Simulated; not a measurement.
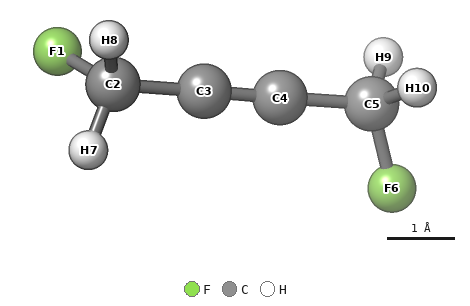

**Figure 1.** The structure as given in the input (ball-and-stick view, seen at a tilt; atoms are numbered from 1 in the order of the input). Bond lengths as drawn: C–C 1.20 to 1.45 Å, C–F 1.38 Å and C–H 1.09 Å.

Run report: C$_{4}$H$_{4}$F$_{2}$, molecular dynamics (part 1 of 2)

- system: C$_{4}$H$_{4}$F$_{2}$, SMILES FCC#CCF
- method: RKS r2SCAN-rvv10/6-31G*

The geometry comes from this level: PBE0-D4/def2-TZVP. Figures and captions count atoms from 1; the log counts them from 0 in places.

The program's output:
```
Functional definition: r2SCAN+rVV10
  name "r2SCAN+rVV10"
  cite "Furness, Kaplan, Ning, Perdew & Sun, J. Phys. Chem. Lett. 11, 8208 (2020) doi:10.1021/acs.jpclett.0c02405"
  cite "Furness, Kaplan, Ning, Perdew & Sun, J. Phys. Chem. Lett. 11, 9248 (2020) doi:10.1021/acs.jpclett.0c03077"
  cite "Vydrov & Van Voorhis, J. Chem. Phys. 133, 244103 (2010) doi:10.1063/1.3521275"
  cite "Sabatini, Gorni & de Gironcoli, Phys. Rev. B 87, 041108(R) (2013) doi:10.1103/PhysRevB.87.041108"
  cite "Ning et al., Phys. Rev. B 106, 075422 (2022) doi:10.1103/PhysRevB.106.075422"
  parent "r2scan"
  parameter k0 = 0.174
  parameter k1 = 0.065
  parameter a1 = 4.9479
  exchange = r2scan_x(k0 = k0, k1 = k1, a1 = a1)
  correlation = r2scan_c + rvv10(11.95, 0.0093)
1084 factors; their error is unknown
mean field evaluation 1: about -9633.2862 eV, gradient 4.1e1 eV
mean field evaluation 2: about -9634.0294 eV, gradient 3.7e1 eV
mean field evaluation 4: about -9637.2291 eV, gradient 1.5e0 eV
mean field evaluation 8: about -9637.2426 eV, gradient 7.8e-2 eV
mean field evaluation 16: about -9637.1715 eV, gradient 6.2e-5 eV
mean field -9637.17149009 eV, -354.1595199514 hartree, gradient 2.5e-5 eV, S^2 0.000000; 0 other end points of the search recorded, 0 dependent functions left out
the calculation of the forces begins
reference -9637.17149611 eV, -354.1595201725 hartree; 23, 23 occupied and 75, 75 virtual orbitals, 1084 factors
md step     0: t =     0.00 fs  T =   700.0 K  F+E_penalty+E_count = -9637.17149009 eV  E_kin = 0.723856 eV  conserved = -9636.44763410 eV  (28 SCF iters)
these checks for a lower state are left out or cut short: starts, cluster_reference, orbital_swaps, neighbouring_geometries, increment
1084 factors; their error is unknown
mean field -9637.15638288 eV, -354.1589647716 hartree, gradient 1.3e-5 eV, S^2 0.000000; 0 other end points of the search recorded, 0 dependent functions left out
[... from here on the field's lines of each further geometry are left out, up to the last ...]
md step     1: t =     0.50 fs  T =   685.4 K  F+E_penalty+E_count = -9637.15638288 eV  E_kin = 0.708796 eV  conserved = -9636.44758676 eV  (32 SCF iters)
md step     2: t =     1.00 fs  T =   653.3 K  F+E_penalty+E_count = -9637.12289642 eV  E_kin = 0.675531 eV  conserved = -9636.44736639 eV  (32 SCF iters)
md step     3: t =     1.50 fs  T =   606.9 K  F+E_penalty+E_count = -9637.07457710 eV  E_kin = 0.627546 eV  conserved = -9636.44703551 eV  (32 SCF iters)
md step     4: t =     2.00 fs  T =   551.3 K  F+E_penalty+E_count = -9637.01671643 eV  E_kin = 0.570059 eV  conserved = -9636.44666864 eV  (32 SCF iters)
md step     5: t =     2.50 fs  T =   492.1 K  F+E_penalty+E_count = -9636.95519013 eV  E_kin = 0.508883 eV  conserved = -9636.44632966 eV  (32 SCF iters)
md step     6: t =     3.00 fs  T =   434.6 K  F+E_penalty+E_count = -9636.89544585 eV  E_kin = 0.449426 eV  conserved = -9636.44606053 eV  (32 SCF iters)
md step     7: t =     3.50 fs  T =   382.9 K  F+E_penalty+E_count = -9636.84181097 eV  E_kin = 0.395991 eV  conserved = -9636.44588350 eV  (32 SCF iters)
md step     8: t =     4.00 fs  T =   339.8 K  F+E_penalty+E_count = -9636.79712320 eV  E_kin = 0.351411 eV  conserved = -9636.44580502 eV  (32 SCF iters)
md step     9: t =     4.50 fs  T =   306.5 K  F+E_penalty+E_count = -9636.76262652 eV  E_kin = 0.316935 eV  conserved = -9636.44581918 eV  (32 SCF iters)
md step    10: t =     5.00 fs  T =   282.7 K  F+E_penalty+E_count = -9636.73808563 eV  E_kin = 0.292347 eV  conserved = -9636.44590684 eV  (32 SCF iters)
md step    11: t =     5.50 fs  T =   267.2 K  F+E_penalty+E_count = -9636.72212600 eV  E_kin = 0.276308 eV  conserved = -9636.44603205 eV  (32 SCF iters)
md step    12: t =     6.00 fs  T =   258.2 K  F+E_penalty+E_count = -9636.71283422 eV  E_kin = 0.266958 eV  conserved = -9636.44614276 eV  (32 SCF iters)
md step    13: t =     6.50 fs  T =   254.1 K  F+E_penalty+E_count = -9636.70859495 eV  E_kin = 0.262741 eV  conserved = -9636.44617978 eV  (32 SCF iters)
md step    14: t =     7.00 fs  T =   254.6 K  F+E_penalty+E_count = -9636.70899162 eV  E_kin = 0.263283 eV  conserved = -9636.44610191 eV  (32 SCF iters)
md step    15: t =     7.50 fs  T =   261.0 K  F+E_penalty+E_count = -9636.71538062 eV  E_kin = 0.269930 eV  conserved = -9636.44592064 eV  (32 SCF iters)
md step    16: t =     8.00 fs  T =   276.1 K  F+E_penalty+E_count = -9636.73063878 eV  E_kin = 0.285477 eV  conserved = -9636.44572069 eV  (32 SCF iters)
md step    17: t =     8.50 fs  T =   302.5 K  F+E_penalty+E_count = -9636.75781493 eV  E_kin = 0.312840 eV  conserved = -9636.44563886 eV  (30 SCF iters)
md step    18: t =     9.00 fs  T =   341.4 K  F+E_penalty+E_count = -9636.79805538 eV  E_kin = 0.353053 eV  conserved = -9636.44579200 eV  (32 SCF iters)
md step    19: t =     9.50 fs  T =   390.3 K  F+E_penalty+E_count = -9636.84888355 eV  E_kin = 0.403630 eV  conserved = -9636.44619594 eV  (32 SCF iters)
the calculation of the forces begins
reference -9636.90400707 eV, -354.1496901318 hartree; 23, 23 occupied and 75, 75 virtual orbitals, 1084 factors
1084 factors; their error is unknown
mean field evaluation 192: about -9636.9040 eV, gradient 7.1e-2 eV
mean field -9636.90400110 eV, -354.1496899123 hartree, gradient 2.3e-5 eV, S^2 0.000000; 1 other end points of the search recorded, 0 dependent functions left out
the calculation of the forces begins
reference -9636.90400707 eV, -354.1496901318 hartree; 23, 23 occupied and 75, 75 virtual orbitals, 1084 factors
md step    20: t =    10.00 fs  T =   443.3 K  F+E_penalty+E_count = -9636.90400110 eV  E_kin = 0.458386 eV  conserved = -9636.44674147 eV  (30 SCF iters)
```

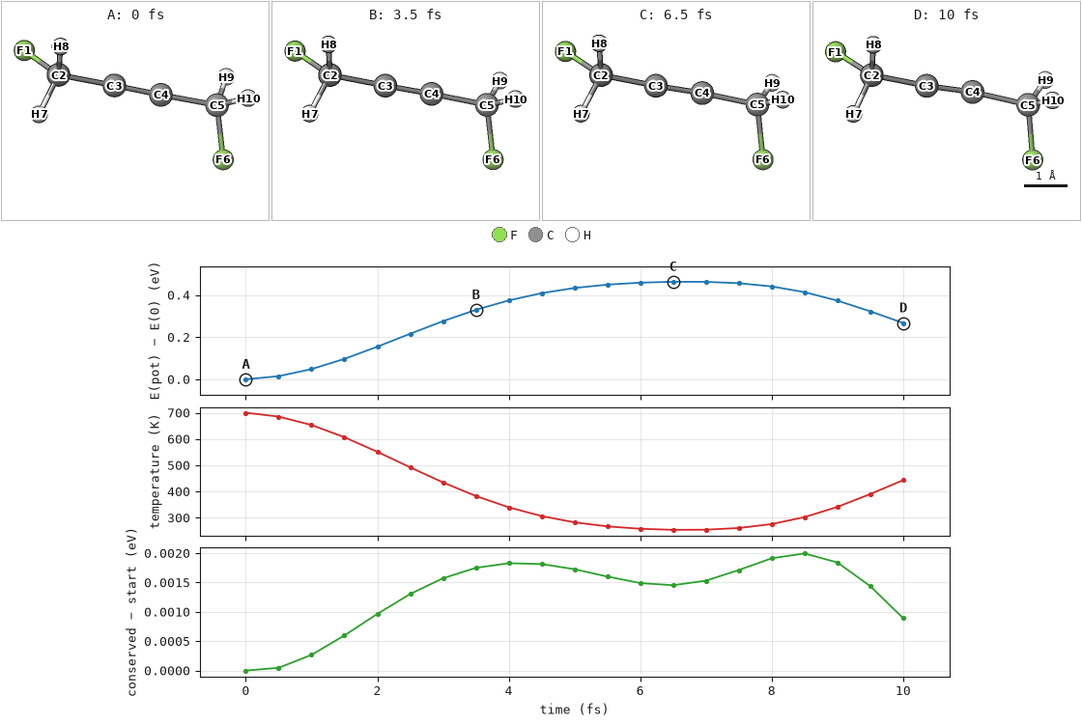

**Figure 2.** Frames of the molecular dynamics (ball-and-stick, seen at a tilt) above the curves, on which the letters mark them. The trajectory kept here has 21 frames over 10 fs. The temperature starts at 700 K, ranges from 254 to 700 K and averages 303 K over the second half. The potential energy ends 0.267 eV above its first value. The conserved quantity stays within 0.002 eV. After an unweighted best fit of the last frame on the first, the root-mean-square displacement is 0.11 Å, and H10 has moved furthest (0.20 Å).

```
Total energy: -9636.90400707 eV, -354.1496901318 hartree
Atom 0 at     1.083841     0.311062    -2.620345 Å, force     1.682610    -1.015581    -0.717917 eV/Å
Atom 1 at    -0.007911     0.605000    -1.892640 Å, force    -1.559185     1.772992    -0.980994 eV/Å
Atom 2 at    -0.009880     0.195812    -0.543884 Å, force     0.521768    -0.349859     0.242427 eV/Å
Atom 3 at     0.104096    -0.170162     0.597134 Å, force     0.079358     0.046386    -0.466202 eV/Å
Atom 4 at    -0.010341    -0.534990     1.950465 Å, force    -0.370776    -1.617594     0.532431 eV/Å
Atom 5 at    -0.594912    -1.817337     2.093099 Å, force    -0.315406     0.420960    -0.051670 eV/Å
Atom 6 at    -0.896959     0.211121    -2.404424 Å, force    -0.100835    -0.105475    -0.067883 eV/Å
Atom 7 at    -0.074340     1.705984    -1.951210 Å, force    -0.390086     0.031149     0.238416 eV/Å
Atom 8 at     0.914350    -0.650464     2.469813 Å, force     1.077224     0.436942     0.406403 eV/Å
Atom 9 at    -0.619934     0.219058     2.407416 Å, force    -0.624674     0.380079     0.864989 eV/Å
Dipole moment:    -0.118305     0.415464     0.121118 e Å
```

Trajectory as extended XYZ (Å, eV, eV/Å), 21 frames, from step=0 to step=20:
```
10
Properties=species:S:1:pos:R:3:forces:R:3 step=0 time_fs=0.0 energy=-9637.17149 temperature=700.0
F     1.1260    0.3109   -2.6133    0.3754  -0.1143  -0.1907
C    -0.0355    0.6416   -1.9439   -0.1201   0.0387   0.0590
C    -0.0034    0.2007   -0.5645   -0.0769   0.3127  -1.0202
C     0.0039   -0.1640    0.5802    0.0702  -0.2933   1.0264
C     0.0306   -0.5894    1.9645    0.0644   0.1233  -0.0070
F    -0.5989   -1.8060    2.1375   -0.2040  -0.3845   0.0307
H    -0.8741    0.1728   -2.4682   -0.1637  -0.0298  -0.0711
H    -0.1553    1.7284   -1.9932   -0.0730   0.1685  -0.0108
H     1.0656   -0.6916    2.3056    0.1617   0.0358   0.0730
H    -0.4758    0.1454    2.5982   -0.0341   0.1428   0.1107
10
Properties=species:S:1:pos:R:3:forces:R:3 step=1 time_fs=0.5 energy=-9637.15638 temperature=685.4
F     1.1218    0.3122   -2.6128    0.6272  -0.2771  -0.2763
C    -0.0320    0.6376   -1.9399   -0.2294   0.1114  -0.0451
C    -0.0039    0.2002   -0.5624   -0.0611   0.3530  -1.1485
C     0.0085   -0.1639    0.5805    0.1052  -0.3500   1.0951
C     0.0281   -0.5855    1.9612    0.2038   0.0665   0.3732
F    -0.5980   -1.8065    2.1355   -0.2876  -0.3222  -0.0018
H    -0.8711    0.1757   -2.4682   -0.2127  -0.0539  -0.0487
H    -0.1380    1.7213   -2.0018   -0.1805   0.3100   0.0760
H     1.0659   -0.7119    2.3182   -0.1386   0.2558  -0.0378
H    -0.4946    0.1605    2.5851    0.1738  -0.0936   0.0140
10
Properties=species:S:1:pos:R:3:forces:R:3 step=2 time_fs=1.0 energy=-9637.12290 temperature=653.3
F     1.1176    0.3134   -2.6123    0.8829  -0.4432  -0.3671
C    -0.0285    0.6337   -1.9359   -0.3600   0.2085  -0.1580
C    -0.0044    0.1998   -0.5605   -0.0442   0.3758  -1.2218
C     0.0131   -0.1638    0.5810    0.1382  -0.3873   1.1098
C     0.0256   -0.5816    1.9581    0.3265  -0.0030   0.7422
F    -0.5971   -1.8070    2.1334   -0.3685  -0.2622  -0.0340
H    -0.8685    0.1785   -2.4683   -0.2483  -0.0702  -0.0193
H    -0.1212    1.7150   -2.0102   -0.2847   0.4245   0.1633
H     1.0658   -0.7315    2.3306   -0.4130   0.4753  -0.1488
H    -0.5129    0.1753    2.5721    0.3711  -0.3181  -0.0664
10
Properties=species:S:1:pos:R:3:forces:R:3 step=3 time_fs=1.5 energy=-9637.07458 temperature=606.9
F     1.1136    0.3146   -2.6118    1.1382  -0.6097  -0.4615
C    -0.0252    0.6298   -1.9320   -0.5106   0.3369  -0.2804
C    -0.0050    0.1994   -0.5588   -0.0254   0.3795  -1.2362
C     0.0178   -0.1639    0.5818    0.1680  -0.4039   1.0671
C     0.0232   -0.5777    1.9550    0.4231  -0.0893   1.0815
F    -0.5962   -1.8075    2.1313   -0.4457  -0.2062  -0.0648
H    -0.8665    0.1811   -2.4684   -0.2692  -0.0785   0.0168
H    -0.1050    1.7097   -2.0181   -0.3838   0.5019   0.2506
H     1.0647   -0.7500    2.3427   -0.6407   0.6860  -0.2512
H    -0.5304    0.1894    2.5589    0.5461  -0.5167  -0.1220
10
Properties=species:S:1:pos:R:3:forces:R:3 step=4 time_fs=2.0 energy=-9637.01672 temperature=551.3
F     1.1097    0.3156   -2.6114    1.3881  -0.7732  -0.5577
C    -0.0219    0.6260   -1.9281   -0.6780   0.4997  -0.4121
C    -0.0055    0.1991   -0.5574   -0.0042   0.3635  -1.1911
C     0.0225   -0.1640    0.5828    0.1943  -0.3996   0.9671
C     0.0209   -0.5738    1.9522    0.4888  -0.1926   1.3781
F    -0.5954   -1.8081    2.1292   -0.5186  -0.1554  -0.0934
H    -0.8652    0.1835   -2.4685   -0.2752  -0.0790   0.0583
H    -0.0897    1.7056   -2.0255   -0.4765   0.5364   0.3371
H     1.0621   -0.7669    2.3542   -0.8093   0.8803  -0.3379
H    -0.5466    0.2022    2.5455    0.6906  -0.6800  -0.1486
10
Properties=species:S:1:pos:R:3:forces:R:3 step=5 time_fs=2.5 energy=-9636.95519 temperature=492.1
F     1.1059    0.3166   -2.6111    1.6274  -0.9302  -0.6533
C    -0.0188    0.6223   -1.9243   -0.8567   0.6953  -0.5518
C    -0.0060    0.1989   -0.5562    0.0199   0.3286  -1.0896
C     0.0272   -0.1642    0.5839    0.2164  -0.3756   0.8136
C     0.0187   -0.5699    1.9497    0.5227  -0.3109   1.6237
F    -0.5947   -1.8087    2.1271   -0.5868  -0.1111  -0.1192
H    -0.8645    0.1857   -2.4685   -0.2674  -0.0729   0.1037
H    -0.0756    1.7027   -2.0321   -0.5617   0.5272   0.4217
H     1.0576   -0.7817    2.3649   -0.9130   1.0520  -0.4039
H    -0.5611    0.2134    2.5316    0.7990  -0.8023  -0.1450
10
Properties=species:S:1:pos:R:3:forces:R:3 step=6 time_fs=3.0 energy=-9636.89545 temperature=434.6
F     1.1024    0.3175   -2.6108    1.8507  -1.0768  -0.7460
C    -0.0159    0.6187   -1.9206   -1.0404   0.9172  -0.6965
C    -0.0066    0.1987   -0.5553    0.0472   0.2765  -0.9382
C     0.0320   -0.1645    0.5853    0.2343  -0.3344   0.6138
C     0.0166   -0.5661    1.9475    0.5257  -0.4411   1.8128
F    -0.5940   -1.8093    2.1250   -0.6498  -0.0739  -0.1417
H    -0.8645    0.1878   -2.4682   -0.2480  -0.0617   0.1505
H    -0.0628    1.7011   -2.0377   -0.6382   0.4783   0.5026
H     1.0509   -0.7939    2.3746   -0.9498   1.1963  -0.4454
H    -0.5737    0.2226    2.5175    0.8682  -0.8803  -0.1118
10
Properties=species:S:1:pos:R:3:forces:R:3 step=7 time_fs=3.5 energy=-9636.84181 temperature=382.9
F     1.0991    0.3182   -2.6107    2.0527  -1.2097  -0.8331
C    -0.0131    0.6153   -1.9170   -1.2221   1.1554  -0.8421
C    -0.0071    0.1986   -0.5545    0.0777   0.2100  -0.7463
C     0.0368   -0.1648    0.5867    0.2480  -0.2792   0.3778
C     0.0146   -0.5624    1.9456    0.4994  -0.5799   1.9414
F    -0.5934   -1.8099    2.1229   -0.7068  -0.0440  -0.1605
H    -0.8650    0.1897   -2.4675   -0.2199  -0.0472   0.1959
H    -0.0516    1.7007   -2.0421   -0.7048   0.3978   0.5775
H     1.0419   -0.8033    2.3833   -0.9203   1.3094  -0.4598
H    -0.5842    0.2298    2.5030    0.8962  -0.9126  -0.0506
```

Cost: a run of the calculation behind this (10 atoms in its input) needed 55 s on 4 threads of Arm Neoverse V2. Launch command: `dft run in.yaml --threads 4 --pin off --events-out ev --progress --plain --max-ram 10444MiB`. The host was shared, and the program was a development build.
